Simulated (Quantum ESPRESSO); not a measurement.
# Structure of KNa₂

KNa₂ in the hexagonal space group P6₃/mmc, with a = 7.245 Å and c = 12.241 Å. The picture shows the structure after relaxing cell and atoms with PBEsol in Quantum ESPRESSO.

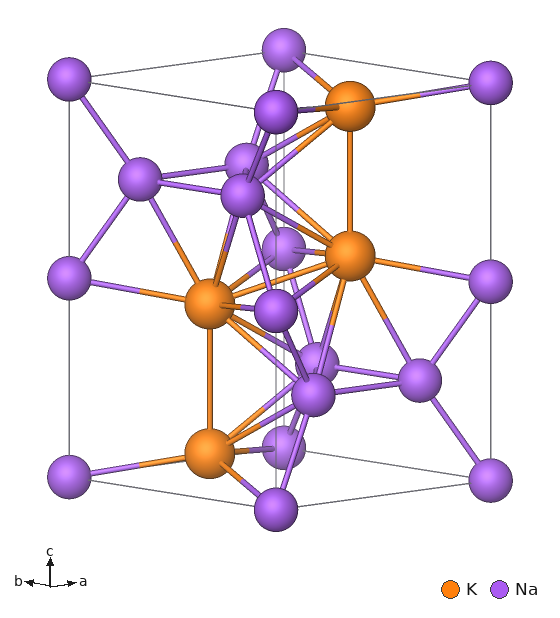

The frame is the conventional cell.

Around each K lie twelve Na and four K, 4.25–4.61 Å away. Around each Na lie six Na and six K, at the corners of a distorted icosahedron, 3.59–4.34 Å away.

With 4 formula units in a cell of 556.4 Å³ the density is 1.02 g/cm³. The run says nothing on whether this crystal structure is the stable one.

Cost of the run (Quantum ESPRESSO's pw.x, cell relaxation, PBEsol, KNa2, 12 atoms, k-mesh 6×6×2, cutoff 612.3 eV): 24 min of wall time on 4 MPI ranks of Arm Neoverse V1, shared host.

[This study's Quantum ESPRESSO runs used version 7.5.]
